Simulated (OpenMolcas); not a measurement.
## Run report: V²⁺, multiconfigurational calculation

V²⁺, among 6 point charges of −1.5 e at 1.84 Å, trigonal antiprism (D3d), axial distortion 1.06, whose field is part of the energies. Computed at this level: state-averaged CASSCF, active space 3 electrons in the shell 3d, basis ANO-RCC-VDZP, DKH2 scalar Hamiltonian, spin-orbit coupling by RASSI with atomic mean-field integrals (OpenMolcas).

Results in brief:

- outcome: converged
- energy of the lowest spin-free term: −952.67030 hartree
- energy of the lowest spin-orbit level: −952.67035 hartree
- largest spread among components of a term: 0.0 cm⁻¹
- hardware: 1 thread of Intel Xeon (Granite Rapids), 64 GiB of memory available, shared host
- wall time: 7.1 s

Remarks:

Without dynamic correlation the splittings between terms come out too large, often by 20 to 50 %. Limits: point charges lack covalency, field too small at true ligand charges.

The input:
```
&GATEWAY
Coord
1

V 0.0 0.0 0.0
Basis=ANO-RCC-VDZP
Group=XYZ
NoMove
AngMom=0.0 0.0 0.0
AMFI
XField
3 Angstrom 0
0.000000 1.560744 0.974514 -1.500000
1.351644 -0.780372 0.974514 -1.500000
1.351644 0.780372 -0.974514 -1.500000
&SEWARD
&RASSCF
FileOrb=start.orb
Symmetry=1
Spin=4
nActEl=3 0 0
Inactive=3 6
Ras2=5 0
CIRoot=10 10 1
SDav=10
CIMx=300
Iter=120 100
PrWF=0.3
OrbListing=Nothing
MaxOrb=0
SupSym
1
10 4 5 6 7 8 11 12 13 14 15
0
>>> COPY $Project.JobIph JOB001
&RASSCF
FileOrb=start.orb
Symmetry=1
Spin=2
nActEl=3 0 0
Inactive=3 6
Ras2=5 0
CIRoot=40 40 1
SDav=40
CIMx=300
Iter=120 100
PrWF=0.3
OrbListing=Nothing
MaxOrb=0
SupSym
1
10 4 5 6 7 8 11 12 13 14 15
0
>>> COPY $Project.JobIph JOB002
&RASSI
NrOfJobIphs=2 10 40
1 2 3 4 5 6 7 8 9 10
1 2 3 4 5 6 7 8 9 10 11 12 13 14 15 16 17 18 19 20 21 22 23 24 25 26 27
28 29 30 31 32 33 34 35 36 37 38 39 40
IphNames
JOB001
JOB002
EJob
SpinOrbit
DIPRint=1.0
SOCoupling=1000.0
Subsets=2
Property=9
'ANGMOM' 1 'ANGMOM' 2 'ANGMOM' 3 'MLTPL  1' 1 'MLTPL  1' 2 'MLTPL  1' 3
'AMFI' 1 'AMFI' 2 'AMFI' 3
SOProperty=3
'ANGMOM' 1 'ANGMOM' 2 'ANGMOM' 3
```

The file start.orb holds starting orbitals from an earlier step. A driver script formed the levels outside the program, from RASSI's spin-orbit matrix and the active-space energies, averaged over the components of each term or state.

Launched with:
```bash
OMP_NUM_THREADS=1 MOLCAS_MEM=1689 MOLCAS_PROJECT=a pymolcas a.inp > a.log  # once for each step of the input, in one work folder
```

Log (extracts):
```
--- SEWARD ---
Basis set label: V.ANO-RCC...5S4P2D1F.

      Electronic valence basis set:
      ------------------
      Associated Effective Charge  23.000000 au
      Associated Actual Charge     23.000000 au
      Nuclear Model: Point charge

      Shell  nPrim  nBasis  Cartesian Spherical Contaminant
         s      21       5        X
         p      15       4        X
         d      10       2                 X
         f       6       1                 X
                  Relativistic Douglas-Kroll-Hess integrals:
                    - DKH order of Hamiltonian: 2
                    - DKH order of Properties : 0
                  Atomic mean-field integrals
--- RASSCF ---
Wave function specifications:
      -----------------------------

      Number of closed shell electrons          18
      Number of electrons in active shells       3
      Max number of holes in RAS1 space          0
      Max nr of electrons in RAS3 space          0
      Number of inactive orbitals                9
      Number of active orbitals                  5
      Number of secondary orbitals              20
      Spin quantum number                      1.5
      State symmetry                             1
Orbital specifications:
      -----------------------

      Symmetry species                           1   2
                                                ag  au
      Frozen orbitals                            0   0
      Inactive orbitals                          3   6
      Active orbitals                            5   0
      RAS1 orbitals                              0   0
      RAS2 orbitals                              5   0
      RAS3 orbitals                              0   0
      Secondary orbitals                         7  13
      Deleted orbitals                           0   0
      Number of basis functions                 15  19
      Number of CSFs                            10
      Number of root(s) required                10
      Iter CI   SX   CI       RASSCF       Energy    max ROT     max BLB   max BLB  Level Ln srch  Step   QN
          iter iter root      energy       change     param      element    value   shift minimum  type update
 Nr of preliminary CI iterations:   1
        1   1    7    0  -952.56331918    0.00E+00  -1.43E-01*   4  10 2 -1.29E-01*  0.00   0.00    SX    NO
        2   1    7    0  -952.58564337   -2.23E-02* -1.12E-01*   6  12 2  1.12E-01*  0.11   0.00    SX    NO
        3   1    6    0  -952.59145474   -5.81E-03* -7.97E-02    4  10 2 -7.94E-02*  0.00   0.00    SX    NO
        4   1    6    0  -952.59346818   -2.01E-03* -6.66E-02    6  12 2  6.48E-02*  0.08   0.00    SX    NO
        5   1    6    0  -952.59521783   -1.75E-03* -2.62E-02    5  11 2 -5.22E-02*  0.01   0.56    LS   YES
        6   1    6    0  -952.59822349   -3.01E-03* -2.98E-03    4  10 2 -5.83E-03*  0.04   1.12    QN   YES
        7   1    4    0  -952.59825823   -3.47E-05*  1.43E-05    4  10 2 -1.33E-04*  0.04   1.01    QN   YES
        8   1    4    0  -952.59825824   -8.46E-09  -7.31E-06    4  10 2 -1.30E-05   0.04   1.10    QN   YES
      Convergence after  8 iterations
        9   1    4    0  -952.59825824   -1.69E-10  -7.31E-06    4   7 2  5.38E-07   0.04   1.10    QN   YES
      Natural orbitals and occupation numbers for root  1
      sym 1:   0.000757   0.999243   0.999243   1.000000   0.000757
      Natural orbitals and occupation numbers for root  2
      sym 1:   0.500000   0.500000   1.000000   0.500000   0.500000
      Natural orbitals and occupation numbers for root  3
      sym 1:   0.702759   1.000000   0.297241   0.702759   0.297241
::    RASSCF root number  1 Total energy:   -952.67030489
::    RASSCF root number  2 Total energy:   -952.63172760
::    RASSCF root number  3 Total energy:   -952.62581884
::    RASSCF root number  4 Total energy:   -952.62581884
::    RASSCF root number  5 Total energy:   -952.59971836
::    RASSCF root number  6 Total energy:   -952.59971836
::    RASSCF root number  7 Total energy:   -952.59008546
::    RASSCF root number  8 Total energy:   -952.56574621
::    RASSCF root number  9 Total energy:   -952.53682190
::    RASSCF root number 10 Total energy:   -952.53682189
--- RASSCF ---
Wave function specifications:
      -----------------------------

      Number of closed shell electrons          18
      Number of electrons in active shells       3
      Max number of holes in RAS1 space          0
      Max nr of electrons in RAS3 space          0
      Number of inactive orbitals                9
      Number of active orbitals                  5
      Number of secondary orbitals              20
      Spin quantum number                      0.5
      State symmetry                             1
Orbital specifications:
      -----------------------

      Symmetry species                           1   2
                                                ag  au
      Frozen orbitals                            0   0
      Inactive orbitals                          3   6
      Active orbitals                            5   0
      RAS1 orbitals                              0   0
      RAS2 orbitals                              5   0
      RAS3 orbitals                              0   0
      Secondary orbitals                         7  13
      Deleted orbitals                           0   0
      Number of basis functions                 15  19
      Number of CSFs                            40
      Number of root(s) required                40
      Iter CI   SX   CI       RASSCF       Energy    max ROT     max BLB   max BLB  Level Ln srch  Step   QN
          iter iter root      energy       change     param      element    value   shift minimum  type update
 Nr of preliminary CI iterations:   1
        1   1    6    0  -952.50642592    0.00E+00   2.88E-02    4  11 1 -1.01E-02*  0.04   0.00    SX    NO
        2   1    6    0  -952.50712544   -7.00E-04* -1.82E-02    4  12 2 -2.56E-02*  0.01   0.00    SX    NO
        3   1    6    0  -952.50723124   -1.06E-04* -1.78E-02    4  12 2  1.91E-02*  0.03   0.00    SX    NO
        4   1    6    0  -952.50731982   -8.86E-05* -1.60E-02    4  12 2 -1.80E-02*  0.01   0.00    SX    NO
        5   1    6    0  -952.50738092   -6.11E-05*  7.35E-03    4  12 2  1.63E-02*  0.03   0.52    LS   YES
        6   1    5    0  -952.50770075   -3.20E-04* -3.25E-04    5  11 2  5.35E-04*  0.02   1.04    QN   YES
        7   1    3    0  -952.50770123   -4.76E-07* -3.28E-06    4  12 2 -1.78E-05   0.02   1.00    QN   YES
        8   1    3    0  -952.50770123   -2.71E-10   9.61E-07    4  12 2 -2.85E-06   0.02   1.22    QN   YES
      Convergence after  8 iterations
        9   1    3    0  -952.50770123   -9.44E-12   9.61E-07    4   9 2  3.45E-08   0.02   1.22    QN   YES
      Natural orbitals and occupation numbers for root  1
      sym 1:   0.652191   0.943250   0.015589   1.344254   0.044716
      Natural orbitals and occupation numbers for root  2
      sym 1:   0.955276   0.643235   0.049789   1.339930   0.011769
      Natural orbitals and occupation numbers for root  3
      sym 1:   0.991463   0.991463   0.023081   0.970912   0.023081
::    RASSCF root number  1 Total energy:   -952.60102572
::    RASSCF root number  2 Total energy:   -952.60102572
::    RASSCF root number  3 Total energy:   -952.59855815
::    RASSCF root number  4 Total energy:   -952.59405751
::    RASSCF root number  5 Total energy:   -952.59405751
::    RASSCF root number  6 Total energy:   -952.57476543
::    RASSCF root number  7 Total energy:   -952.57476542
::    RASSCF root number  8 Total energy:   -952.56868335
::    RASSCF root number  9 Total energy:   -952.56620501
::    RASSCF root number 10 Total energy:   -952.55895800
::    RASSCF root number 11 Total energy:   -952.55895800
::    RASSCF root number 12 Total energy:   -952.55674404
::    RASSCF root number 13 Total energy:   -952.54887037
::    RASSCF root number 14 Total energy:   -952.54887037
::    RASSCF root number 15 Total energy:   -952.54734220
::    RASSCF root number 16 Total energy:   -952.54197300
::    RASSCF root number 17 Total energy:   -952.54197299
::    RASSCF root number 18 Total energy:   -952.52533485
::    RASSCF root number 19 Total energy:   -952.52533485
::    RASSCF root number 20 Total energy:   -952.52356685
::    RASSCF root number 21 Total energy:   -952.51351210
::    RASSCF root number 22 Total energy:   -952.50298743
::    RASSCF root number 23 Total energy:   -952.50298743
::    RASSCF root number 24 Total energy:   -952.50019839
::    RASSCF root number 25 Total energy:   -952.49991461
::    RASSCF root number 26 Total energy:   -952.49991461
::    RASSCF root number 27 Total energy:   -952.48330616
::    RASSCF root number 28 Total energy:   -952.48117716
::    RASSCF root number 29 Total energy:   -952.48117716
::    RASSCF root number 30 Total energy:   -952.46904898
--- RASSI ---
SPIN-FREE ENERGIES:
  (Shifted by EMIN (a.u.) =       -952.6703048941)

 SF State       Relative EMIN(au)   Rel lowest level(eV)    D:o, cm**(-1)      L_eff

     1             0.0000000000        0.0000000000              0.0000         2.9
     2             0.0385772984        1.0497417681           8466.7384         3.0
     3             0.0444860521        1.2105271468           9763.5599         3.0
     4             0.0444860541        1.2105272006           9763.5603         3.0
    11             0.0692791701        1.8851822575          15205.0203         4.0
    12             0.0692791701        1.8851822575          15205.0203         4.0
     5             0.0705865304        1.9207573436          15491.9527         2.8
     6             0.0705865335        1.9207574277          15491.9534         2.8
    13             0.0717467432        1.9523283417          15746.5900         4.1
    14             0.0762473830        2.0747969893          16734.3663         3.8
    15             0.0762473830        2.0747969893          16734.3663         3.8
     7             0.0802194339        2.1828819998          17606.1307         2.8
    16             0.0955394681        2.5997613687          20968.4895         3.4
    17             0.0955394709        2.5997614454          20968.4902         3.4
    18             0.1016215417        2.7652630222          22303.3504         3.9
    19             0.1040998847        2.8327021703          22847.2838         4.0
     8             0.1045586794        2.8451866105          22947.9776         1.4
    20             0.1113468913        3.0299032669          24437.8179         3.9
    21             0.1113468931        3.0299033155          24437.8183         3.9
    22             0.1135608573        3.0901483497          24923.7273         4.1
    23             0.1214345253        3.3044017708          26651.7977         4.4
    24             0.1214345273        3.3044018251          26651.7981         4.4
    25             0.1229626935        3.3459853475          26987.1918         4.2
    26             0.1283318980        3.4920888435          28165.5960         3.8
    27             0.1283319015        3.4920889405          28165.5968         3.8
     9             0.1334829950        3.6322573339          29296.1311         1.5
    10             0.1334829996        3.6322574589          29296.1321         1.5
    28             0.1449700430        3.9448358329          31817.2467         3.7
    29             0.1449700455        3.9448359027          31817.2473         3.7
    30             0.1467380440        3.9929455925          32205.2781         3.1
    31             0.1567927940        4.2665492794          34412.0407         4.4
    32             0.1673174599        4.5529400273          36721.9378         3.6
    33             0.1673174633        4.5529401204          36721.9386         3.6
    34             0.1701065011        4.6288337032          37334.0616         2.8
    35             0.1703902821        4.6365557800          37396.3444         4.0
    36             0.1703902834        4.6365558132          37396.3446         4.0
    37             0.1869987389        5.0884949117          41041.4793         3.2
    38             0.1891277311        5.1464277420          41508.7391         3.7
    39             0.1891277327        5.1464277842          41508.7394         3.7
    40             0.2012559093        5.4764522835          44170.5665         3.3
Eigenvalues of complex Hamiltonian:
   -----------------------------------
  (Shifted by EMIN (a.u.) =       -952.6703048941)

 SO State       Relative EMIN(au)   Rel lowest level(eV)    D:o, cm**(-1)     J-value

     1            -0.0000425031        0.0000000000              0.0000         2.5
     2            -0.0000425031        0.0000000000              0.0000         2.5
     3            -0.0000344053        0.0002203535              1.7773         2.7
     4            -0.0000344053        0.0002203535              1.7773         2.7
     5             0.0385462289        1.0500528933           8469.2477         2.0
     6             0.0385462289        1.0500528933           8469.2477         2.0
     7             0.0385478683        1.0500975020           8469.6075         1.6
     8             0.0385478683        1.0500975020           8469.6075         1.6
     9             0.0442871500        1.2062713136           9729.2343         3.0
    10             0.0442871500        1.2062713136           9729.2343         3.0
    11             0.0443879089        1.2090131031           9751.3483         3.2
    12             0.0443879089        1.2090131031           9751.3483         3.2
    13             0.0445013881        1.2121010302           9776.2541         3.2
    14             0.0445013881        1.2121010302           9776.2541         3.2
    15             0.0446217510        1.2153762702           9802.6707         2.9
    16             0.0446217510        1.2153762702           9802.6707         2.9
    17             0.0690154868        1.8791636365          15156.4769         3.5
    18             0.0690154868        1.8791636365          15156.4769         3.5
    19             0.0694091991        1.8898770950          15242.8867         3.4
    20             0.0694091991        1.8898770950          15242.8867         3.4
    21             0.0701315542        1.9095333794          15401.4254         2.6
    22             0.0701315542        1.9095333794          15401.4254         2.6
    23             0.0704186832        1.9173465575          15464.4429         2.9
    24             0.0704186832        1.9173465575          15464.4429         2.9
    25             0.0704962174        1.9194563705          15481.4597         2.9
    26             0.0704962174        1.9194563705          15481.4597         2.9
    27             0.0708390994        1.9287866649          15556.7136         2.6
    28             0.0708390994        1.9287866649          15556.7136         2.6
    29             0.0721641679        1.9648436159          15847.5325         3.4
    30             0.0721641679        1.9648436159          15847.5325         3.4
    31             0.0761497141        2.0732958515          16722.2588         3.1
    32             0.0761497141        2.0732958515          16722.2588         3.1
    33             0.0762797218        2.0768335421          16750.7922         3.1
    34             0.0762797218        2.0768335421          16750.7922         3.1
    35             0.0802483206        2.1848246163          17621.7989         2.9
    36             0.0802483206        2.1848246163          17621.7989         2.9
    37             0.0803106520        2.1865207416          17635.4791         2.6
    38             0.0803106520        2.1865207416          17635.4791         2.6
    39             0.0955102159        2.6001219442          20971.3978         2.6
    40             0.0955102159        2.6001219442          20971.3978         2.6
    41             0.0955996584        2.6025558002          20991.0282         2.6
Weights of the five most important spin-orbit-free states for each spin-orbit state.

 SO State  Total energy (au)           Spin-free states, spin, and weights
 -------------------------------------------------------------------------------------------------------
    1        -0.000043       1 1.5  0.9991    2 1.5  0.0005    3 1.5  0.0001    4 1.5  0.0001   16 0.5  0.0001
    2        -0.000043       1 1.5  0.9991    2 1.5  0.0005    3 1.5  0.0001    4 1.5  0.0001   16 0.5  0.0001
    3        -0.000034       1 1.5  0.9994    4 1.5  0.0002    3 1.5  0.0002    2 1.5  0.0001   22 0.5  0.0000
    4        -0.000034       1 1.5  0.9994    3 1.5  0.0002    4 1.5  0.0002    2 1.5  0.0001   22 0.5  0.0000
    5         0.038546       2 1.5  0.9980    3 1.5  0.0007    4 1.5  0.0007   13 0.5  0.0001    5 1.5  0.0001
    6         0.038546       2 1.5  0.9980    3 1.5  0.0007    4 1.5  0.0007   13 0.5  0.0001    5 1.5  0.0001
    7         0.038548       2 1.5  0.9980    1 1.5  0.0005    7 1.5  0.0003    4 1.5  0.0002    3 1.5  0.0002
    8         0.038548       2 1.5  0.9980    1 1.5  0.0005    7 1.5  0.0003    4 1.5  0.0002    3 1.5  0.0002
    9         0.044287       3 1.5  0.4993    4 1.5  0.4993    2 1.5  0.0006    1 1.5  0.0002    6 1.5  0.0001
   10         0.044287       3 1.5  0.4993    4 1.5  0.4993    2 1.5  0.0006    1 1.5  0.0002    6 1.5  0.0001
   11         0.044388       3 1.5  0.4987    4 1.5  0.4987    2 1.5  0.0007    5 1.5  0.0004    6 1.5  0.0004
   12         0.044388       3 1.5  0.4987    4 1.5  0.4987    2 1.5  0.0007    5 1.5  0.0004    6 1.5  0.0004
```

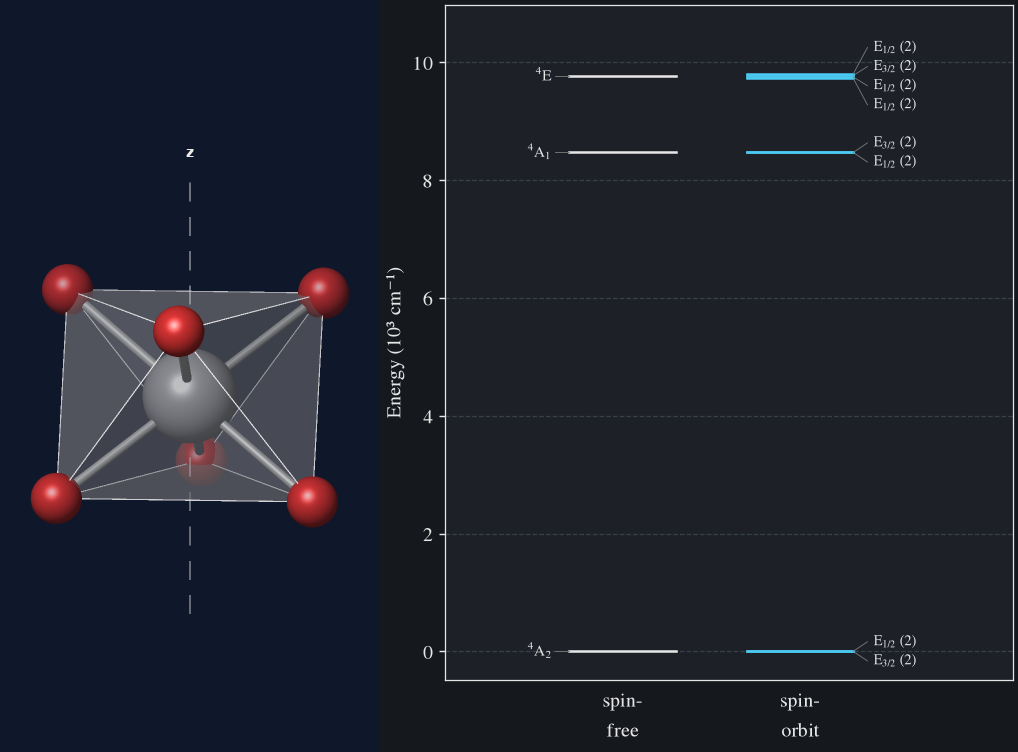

V²⁺ (3d³) among 6 point charges of −1.5 e at 1.84 Å, arranged as: trigonal antiprism (D3d), axial distortion 1.06, with its levels. Labels give the representation in O, Td, D4 or D3 as the site allows (double group for half-integer spin) where it could be assigned and, in brackets, the degeneracy; spin-free states, where drawn, share the zero of the spin-orbit levels. The ground level is E₃/₂, a Kramers doublet, 100 % from states of spin multiplicity 4. Its principal g values are 0.00, 0.00 and 5.81, easy-axis. The next level lies at 1.8 cm⁻¹ (E₁/₂). The lowest spin-free state is ⁴A₂, from the free-ion F term; of the same spin there follow at 8,470 cm⁻¹ (⁴A₁) and 9,760 cm⁻¹ (⁴E) above it.
